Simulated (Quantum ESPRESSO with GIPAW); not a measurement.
# ¹⁹F MAS NMR of SrMgF₄ from first principles

SrMgF₄ (space group Cmcm, No. 63). GIPAW with PBEsol, as programmed for Quantum ESPRESSO, gave the shielding tensors, after the atoms had been relaxed in the given cell. A straight line, fitted to 14 measured shifts of other solids with a scatter of 7.1 ppm, turns shielding into shift; the zero is CFCl₃. The spectrum is drawn from the tensors for spinning at 40 kHz in 14.1 T, with lines 2.0 ppm wide; couplings between nuclei are left out.

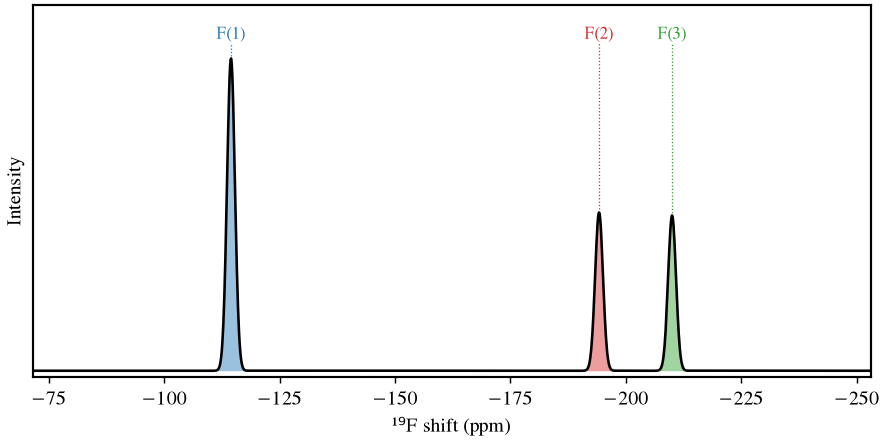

| site | neighbours | atoms in the computed cell | shift (ppm) |
| --- | --- | --- | --- |
| F(1) | one Mg and three Sr at 2.03 to 2.53 Å | 4 | −114.5 |
| F(2) | two Mg and two Sr at 2.05 to 2.99 Å | 2 | −194.2 |
| F(3) | two Mg at 1.92 Å | 2 | −210.0 |

The areas stand as 2 : 1 : 1, as the numbers of atoms on the sites do. F(3) is the most shielded site and therefore stands farthest to the right. The structure is taken as given: this run doesn't tell whether it is the form that the compound takes at room conditions.

Wall times in the study that this comes from, which may hold more runs than are used here (PBEsol, SrMgF4, 12 atoms, k-mesh 4×4×3, cutoff 65 Ry), all on 4 MPI ranks of Arm Neoverse V2, shared host:

| program | run | wall time |
| --- | --- | --- |
| Quantum ESPRESSO's pw.x | SCF | 71 s |
| Quantum ESPRESSO's gipaw.x | NMR shieldings | 24 min |

Each time is that of one step. Some steps read the files of earlier runs, which need not all be listed here.

[This study's Quantum ESPRESSO runs used a patched development version (8.0dev).]
